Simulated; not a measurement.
## SnSe (Pnma): G0W0 under other settings

Aim: change settings of a G0W0 run on SnSe (Pnma) and see what moves.

Method: G0W0 on PBE, plane waves, PAW.

## (1) The starting structure

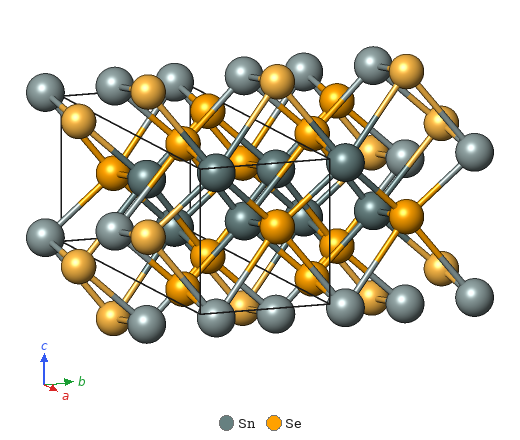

Start, viewed slightly off an axis; tin teal, selenium orange. 1×2×1 cells are drawn. Some periodic images of atoms are drawn too.

As a file:

```cif
data_structure
_symmetry_space_group_name_H-M 'Pnma'
_symmetry_Int_Tables_number 62
_cell_length_a 11.5022
_cell_length_b 4.1540
_cell_length_c 4.4445
_cell_angle_alpha 90.000
_cell_angle_beta 90.000
_cell_angle_gamma 90.000
_cell_volume 212.36
loop_
_atom_site_label
_atom_site_type_symbol
_atom_site_symmetry_multiplicity
_atom_site_Wyckoff_symbol
_atom_site_fract_x
_atom_site_fract_y
_atom_site_fract_z
_atom_site_occupancy
Sn1 Sn 4 c 0.61809 0.75000 0.39754 1
Se1 Se 4 c 0.14335 0.25000 0.52321 1
```

Geometry: measured lattice cell, ions relaxed with PBE; the structure entry is the Materials Project's. The runs that relaxed it are not among those shown. The default PAW set here is soft_2. Its files were made with PBE.

## (2) The base run: 2×4×4 mesh, 453 empty bands, screening to 96 eV, plasmon pole

G0W0 replaces the xc potential by the self-energy, built once from these orbitals. Only a window of levels is corrected, while the sums run over the empty bands that the input names.

input.yaml reads:

```yaml
crystal:
  lattice:
    - [11.5022, 0.0, 0.0]
    - [0.0, 4.154, 0.0]
    - [0.0, 0.0, 4.4445]
  atoms:
    - { symbol: Sn, position: [0.6180906623, 0.75, 0.397535038] }
    - { symbol: Sn, position: [0.8819093377, 0.25, 0.897535038] }
    - { symbol: Sn, position: [0.3819093377, 0.25, 0.602464962] }
    - { symbol: Sn, position: [0.1180906623, 0.75, 0.102464962] }
    - { symbol: Se, position: [0.1433532693, 0.25, 0.5232051378] }
    - { symbol: Se, position: [0.6433532693, 0.25, 0.9767948622] }
    - { symbol: Se, position: [0.3566467307, 0.75, 0.0232051378] }
    - { symbol: Se, position: [0.8566467307, 0.75, 0.4767948622] }
kpoints:
  mp_grid: { grid: [2, 4, 4] }
hamiltonian:
  xc: pbe
scf:
  occupations: { method: fixed }
gw:
  n_empty_bands: 453
  ecut_chi: 96
  qp_bands: [v2, c2]
  qp_kpoints: band_edges
  screening: { model: godby_needs }
```

Started as:

```console
$ dft run input.yaml --threads 3 --pin off --max-ram 92160MiB --backend cuda --events-out ev --progress --plain --runs-dir out --devices 1 --max-vram 13GiB
```

Numbers of over 12 decimals in the logs are rounded to 6 here.

The log of the run:

```text
GPUs: using 1 of 1 available (devices: 1).
Engine: dft, x86_64-unknown-linux-gnu
Pseudopotentials: kind: paw
Pseudopotential: Sn, paw, valence charge 14, recommended cutoff 420 eV (normal), Sn.paw
Pseudopotential: Se, paw, valence charge 16, recommended cutoff 420 eV (normal), Se.paw
Functional definition: PBE
  parameter kappa = 0.804
  parameter beta = 0.066725
  exchange = pbe_x(kappa = kappa, mu = beta*pi^2/3)
  correlation = pbe_c(beta = beta)
device memory: the entry about to start is reckoned to put 3.8 GiB on a device that reports 55.7 GiB free (of which the cap on the GPU budget leaves the run 13.0 GiB)
GPU FFT provider: cuFFT
GPU libraries: cuBLAS 13.8.2, cuFFT 12.4.0, cuSOLVER 12.3.4
Crystal: 8 atoms, lattice volume = 212.359 Å³
Basis set: ecut = 420 eV, 4145 PW (Γ)
Bands: 72, of which v1, the nominal top of the filled ones, is band 60 counted from 1 (59 counted from 0)
Symmetry: 8 space group operations
Space group: Pnma (ITA 62), of the structure as read, at distance tolerance 6.0e-5 Å
k-points: 18 of 32
Non-local potential: Sn, projectors of the file, l = 0: 2, l = 1: 2, l = 2: 2, l = 3: 2
Non-local potential: Se, projectors of the file, l = 0: 2, l = 1: 2, l = 2: 3, l = 3: 1
PAW form: soft (Blöchl's): semilocal exchange-correlation on the pseudo side does not see the compensation charge
PAW one-centre angular grid: Sn, 590 points (default); XC on 64 Gauss nodes
PAW one-centre angular grid: Se, 590 points (default); XC on 64 Gauss nodes
Initial density: superposition of atomic densities (neutral atoms: chi_scale 0, normalization atom), corrected by the library's trained network
Initial wavefunctions: pseudopotential atomic-orbital guess
GPU buffer pool allocated for 72000 grid points (all kernels)
GPU transforms: local potential and band sums: pruned to the plane-wave sphere, on 80×27×30
Functional: x = pbe(κ = 0.804, μ = 0.219515), c = pbe(β = 0.066725)
SCF iter   1: F=—  HF=-45976.624265 eV  |F-HF|=—  |Δ(HF+E_count)|=         —  Δρ=1.28e-3  dr2=3.31e-3  ethr=1.77e-3  ⟨swp⟩=5.0  Hψ=4053  notcnv=0  defer=172
preconditioner: auto → Resta (q_TF=auto, 2.481 Å⁻¹)  ε∞=2.8  [insulator: Δε(μ)=0.846 eV  Ē_g=16.757 eV  n_scr=56 (ndim 8)  ℏωp=22.8 eV  f_vac=0.001  ε∞_Penn≈2.8]
SCF iter   2: F=—  HF=-45976.621784 eV  |F-HF|=—  |Δ(HF+E_count)|=   2.48e-3  Δρ=6.55e-4  dr2=7.68e-4  ethr=2.75e-6  ⟨swp⟩=2.1  Hψ=2617  notcnv=0  defer=174
SCF iter   3: F=—  HF=-45976.622098 eV  |F-HF|=—  |Δ(HF+E_count)|=   3.14e-4  Δρ=2.78e-4  dr2=1.17e-4  ethr=6.40e-7  ⟨swp⟩=2.0  Hψ=1951  notcnv=0  defer=174
SCF iter   4: F=—  HF=-45976.622187 eV  |F-HF|=—  |Δ(HF+E_count)|=   8.95e-5  Δρ=7.99e-5  dr2=1.23e-5  ethr=9.76e-8  ⟨swp⟩=2.3  Hψ=1709  notcnv=0  defer=144
[...]
E_xc         = -1950.291823
  E_vxc        = -779.761492  (∫ρ·V_xc dr)
  E_paw        = -24179.845454  (= ΣΔE_a)
  E_vpaw       = -527.956814  (= ΣTr[D̂ρ^β])
  E_aug_tail   = -0.002343  (compensation charges beyond the density's cutoff)
  E_ewald      = -12323.275503
  E_smearing   = -0.000000  (= −TS)
  E_closure    = 0.000000  (closes the sum)
  Σ components = -45976.622191   (vs F -45976.622191, Δ=0.00e0)
--- Band table (eV; the first three rows and the last of 18) ---
  k-point 0: bands = [... 56 lower, 7.5363, 7.8724, 8.3527, 8.5623, 9.7431, 11.9965, 12.1846, 12.1983, ... 8 higher]
  k-point 1: bands = [... 56 lower, 7.8917, 7.9871, 8.5166, 8.8009, 10.0499, 10.4823, 11.2792, 11.3446, ... 8 higher]
  k-point 2: bands = [... 56 lower, 8.3161, 8.3161, 8.8808, 8.8808, 10.3580, 10.3580, 10.7024, 10.7024, ... 8 higher]
  k-point 17: bands = [... 56 lower, 7.5325, 7.5325, 7.5325, 7.5325, 11.5405, 11.5405, 11.5405, 11.5405, ... 8 higher]
--- G₀W₀: ω_p = 27.9134 eV, 32 q-points, 453 empty bands' worth ---
  eigenvalues of the whole cell's RPA ε∞ on this k-mesh (on a slab, of 1 + 4πα/V) = 15.4399, 16.8254, 25.1786; static W/v taken at q = 0 is 0.054944
  GN-PPA: 3076070/6581353 pairs with Re ω̃² < 0 across q-mesh
  bands read: the sum over 513 bands ends inside a degenerate multiplet in 14 slots, whose members it reads at an even weight; the widest, k=15: bands 513 to 516 (counted from 1) at 1/4 each
  gw.qp_kpoints: band_edges: 12 of 18 stored k-points solved, in 1 pass; an edge of the gap read off the rows below is read off those points alone
    valence top: of the k-points left out ik 5 came nearest to being solved in a further pass, in band 59 (counted from 1, as in the quasiparticle table): it holds the edge there only if its correction is more favourable than any solved in that band by at least 0.723 eV; those differ by 0.143 eV
    conduction bottom: of the k-points left out ik 7 came nearest to being solved in a further pass, in band 62 (counted from 1, as in the quasiparticle table): it holds the edge there only if its correction is more favourable than any solved in that band by at least 0.652 eV; those differ by 0.163 eV
    ik  band        ε_KS         Σx   Σc(E_QP)       V_xc       Z   E_QP_lin       E_QP  E_QP is
     0    59      8.3527   -16.1447     1.4219   -14.3546  0.7810     7.9838     7.9845  root
     0    60      8.5623   -16.4050     1.3624   -14.7017  0.7816     8.2207     8.2214  root
     0    61      9.7431    -8.5584    -3.2802   -11.7799  0.7993     9.6845     9.6845  root
     0    62     11.9965    -8.5476    -4.0829   -12.7303  0.7912    12.0964    12.0964  root
     1    59      8.5166   -16.3565     1.2968   -14.7287  0.7822     8.1851     8.1857  root
     1    60      8.8009   -15.8818     0.7643   -14.8603  0.7860     8.5433     8.5436  root
     1    61     10.0499    -8.6304    -3.4426   -12.0694  0.7987    10.0463    10.0463  root
     1    62     10.4823    -9.1823    -3.2904   -12.4780  0.7972    10.4876    10.4876  root
[...]
15    59      8.0902   -14.9801     0.9419   -13.6688  0.7866     7.7202     7.7208  root
    15    60      8.0902   -14.9801     0.9419   -13.6688  0.7866     7.7202     7.7208  root
    15    61     10.4917    -9.7102    -3.3286   -13.0588  0.7958    10.5116    10.5116  root
    15    62     10.4917    -9.7102    -3.3286   -13.0588  0.7958    10.5116    10.5116  root
[key lines of the parts left out:]
SCF converged after 7 iterations
Free energy (F): -45976.622191 eV
Fermi energy:    8.893116 eV
```

Run time: 76 s. Hardware: 1 × NVIDIA H100 80GB HBM3 (shared by 6 runs) with 3 threads of AMD EPYC 7R13 (Zen 3), shared host; peak memory 2.6 GiB; 2.3 min of CPU time.

In the SCF lines HF is the Harris–Foulkes energy and dr2 the Hartree energy of the density residual, in eV; the loop may stop once dr2 is under the threshold and the program's other checks hold. Hψ counts applications of the Hamiltonian.

This step gave:

```yaml
bands_summed: 513
plasmon_pole_fit_frequency: 27.91 eV
rpa_eps_infinity_on_this_mesh_eigenvalues: 15.44, 16.83, 25.18
plane_waves_in_the_screening_matrix: 459
q_points_in_the_mesh: 32
g0w0_gap_on_the_mesh: 1.021 eV
k_of_the_valence_top: -0.5, 0, -0.5
k_of_the_conduction_bottom: 0, 0, 0
starting_gap_on_the_mesh: 0.8500 eV
z_at_the_valence_top: 0.7894
z_at_the_conduction_bottom: 0.7993
least_direct_g0w0_gap_on_the_computed_points: 1.463 eV
```

The gap on the mesh goes from 0.85 eV to 1.02 eV, a correction of +0.17 eV. Between the two edge states, bare exchange in place of the xc potential would open the gap by 3.90 eV, and correlation takes back 3.73 eV.

## (3) Variant: plasmon pole at a typed frequency

input.yaml, as its differences from that of step 2:

```diff
@@ -21,4 +21,4 @@
 gw:
-  n_empty_bands: 453
-  ecut_chi: 96
+  n_empty_bands: 482
+  ecut_chi: 100
   qp_bands: [v2, c2]
@@ -26 +26,2 @@
   screening: { model: godby_needs }
+  plasmon_pole_fit_frequency: 10
```

The log of the run:

```text
GPUs: using 1 of 1 available (devices: 1).
[...]
GPU FFT provider: cuFFT
GPU libraries: cuBLAS 13.8.2, cuFFT 12.4.0, cuSOLVER 12.3.4
Crystal: 8 atoms, lattice volume = 212.359 Å³
Basis set: ecut = 420 eV, 4145 PW (Γ)
Bands: 72, of which v1, the nominal top of the filled ones, is band 60 counted from 1 (59 counted from 0)
[... 1 set-up line as in the run before ...]
[...]
k-points: 18 of 32
[...]
GPU buffer pool allocated for 72000 grid points (all kernels)
[...]
SCF iter   1: F=—  HF=-45976.624265 eV  |F-HF|=—  |Δ(HF+E_count)|=         —  Δρ=1.28e-3  dr2=3.31e-3  ethr=1.77e-3  ⟨swp⟩=5.0  Hψ=4053  notcnv=0  defer=172
[...]
SCF iter   7: F=-45976.622191 eV  HF=-45976.622191 eV  |F-HF|=4.89e-9  |Δ(HF+E_count)|=   1.12e-7  Δρ=1.81e-6  dr2=5.81e-9  ethr=8.33e-11  ⟨swp⟩=3.2  Hψ=3041  notcnv=0
SCF 1 converged in 7 iterations: F = -45976.622191 eV  dr2 = 5.81e-9
[...]
NSCF: frozen V_eff on 18 k-points
[...]
WARN: eigensolver did not converge (k=11): 1 band(s) unlocked after 6 eigensolves, warm-restarted (20 sweeps on the last) at ethr=1.25e-11 eV (storage-precision floor; scheduled 1.00e-12 eV) (lowest unlocked band 545, counted from 0; max residual 9.53e-3 eV among the unlocked bands, 9.53e-3 eV over every band; other slots of this pass that fall short are told together in one closing line; warning suppressed until the next SCF loop or pass starts)
G₀W₀ screening: q 1/18
[... further progress lines ...]
SCF converged after 7 iterations
Free energy (F): -45976.622191 eV
[...]
--- G₀W₀: ω_p = 10.0000 eV, 32 q-points, 482 empty bands' worth ---
[...]
GN-PPA: 3202826/7447341 pairs with Re ω̃² < 0 across q-mesh
  band pass: the eigensolver left bands unlocked in 1 slot; of largest residual, k=11: 1 band unlocked, the lowest band 546 (counted from 1), max residual 9.53e-3 eV over all its bands; `*` marks the rows of those k-points, and any row can be off: every row's sums read bands of every k-point
[...]
0    59      8.3527   -16.1447     1.5882   -14.3546  0.7489     8.1504     8.1508  root
     0    60      8.5623   -16.4050     1.5227   -14.7017  0.7504     8.3814     8.3816  root
     0    61      9.7431    -8.5584    -3.1211   -11.7799  0.7729     9.8436     9.8435  root
     0    62     11.9965    -8.5476    -3.9645   -12.7303  0.7697    12.2162    12.2148  root
     1    59      8.5166   -16.3565     1.4570   -14.7287  0.7509     8.3456     8.3459  root
     1    60      8.8009   -15.8818     0.9241   -14.8603  0.7561     8.7034     8.7035  root
     1    61     10.0499    -8.6304    -3.2915   -12.0694  0.7717    10.1976    10.1974  root
     1    62     10.4823    -9.1823    -3.1509   -12.4780  0.7707    10.6272    10.6270  root
[...]
11    59      8.8931   -15.5763     0.6069   -14.9004  0.7602     8.8242     8.8242  root *
    11    60      8.8931   -15.5763     0.6069   -14.9004  0.7602     8.8242     8.8242  root *
    11    61     10.3030    -9.2506    -3.0461   -12.4245  0.7697    10.4309    10.4308  root *
    11    62     10.3030    -9.2506    -3.0461   -12.4245  0.7697    10.4309    10.4308  root *
[...]
15    59      8.0902   -14.9801     1.1181   -13.6688  0.7562     7.8969     7.8970  root
    15    60      8.0902   -14.9801     1.1181   -13.6688  0.7562     7.8969     7.8970  root
    15    61     10.4917    -9.7102    -3.1820   -13.0588  0.7681    10.6584    10.6581  root
    15    62     10.4917    -9.7102    -3.1820   -13.0588  0.7681    10.6584    10.6581  root
[key lines of the parts left out:]
Fermi energy:    8.893116 eV
```

It took 66 s on 1 × NVIDIA H100 80GB HBM3 (shared by 6 runs) with 3 threads; peak memory 2.7 GiB.

The G0W0 gap on the mesh is 1.019 eV.

Against the base:

```
                   setting  base  variant
               empty bands   453      482
     screening cutoff (eV)    96      100
plasmon pole fit frequency     -       10
```

```
                                    quantity  variant   base
                    starting gap on the mesh    0.850  0.850
                        G0W0 gap on the mesh    1.019  1.021
least direct G0W0 gap on the computed points    1.462  1.463
                        Z at the valence top    0.760  0.789
                  Z at the conduction bottom    0.773  0.799
```

## (4) What came out

```
base                              : 1.02 eV, 76 s
plasmon pole at a typed frequency : 1.02 eV, 66 s
```

What this shows: Plasmon pole at a typed frequency: the gap moves by −0.002 eV. The variant differs from the base in empty bands, screening cutoff and plasmon pole fit frequency together, so the change can't be laid to one of them. All runs here use a coarse mesh and modest cutoffs; they test settings and are not final values. The 2×4×4 mesh is coarse for this cell (its supercell is 17 Å along the shortest edge). The RPA ε∞ on it, from the PBE start, is 15.44, 16.83 and 25.18; such meshes misread the long-range screening, most where the gap is narrow. The many-body steps are scalar-relativistic: spin-orbit coupling is not in them.

[Paths, hosts, dates, memory and timing lines, banners, echoed tables and standing remarks are left out of the program output.]

[Logs are printed without paths, hosts, clocks, repeated set-up lines and the standing remarks that a program may print on its own settings, such as how far it seeks lower states.]

[Runs of the session that timed out or met a known fault of the program may be left out.]

[Cells called generated may have been cut or substituted from an entry of the Crystallography Open Database or the Materials Project.]

[Hosts, paths, dates, database ids (printed as entryN), source tags and the programs' standing remarks are cut or masked in the printed files.]
